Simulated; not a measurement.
# Li₂RhO₃: crystal structure

Li₂RhO₃ (space group C2/m, No. 12), with a = 5.091 Å, b = 8.371 Å, c = 5.019 Å and β = 109.9°. This is the relaxed structure, by LDA.

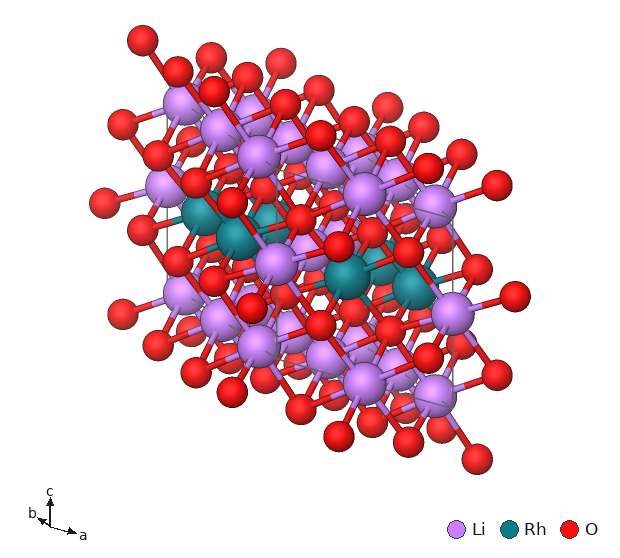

Atoms beyond the cell are drawn where they complete the neighbours of those inside.

**How many O atoms surround each Li, and how are they arranged?** Six O, at the corners of an octahedron, 1.96–2.15 Å away.

**By how many O atoms is Rh surrounded, and in which shape?** Six O, at the corners of an octahedron, 1.97–2.00 Å away.

**And seen from O: to which atoms is it bound?** To four Li and two Rh.

The run (cell relaxation, LDA, Li2RhO3, 12 atoms, k-mesh 10×10×10, cutoff 420 eV) took 8.2 min on 4 threads of Intel Xeon Platinum 8259CL at 2.50GHz (Skylake/Cascade Lake), shared host.
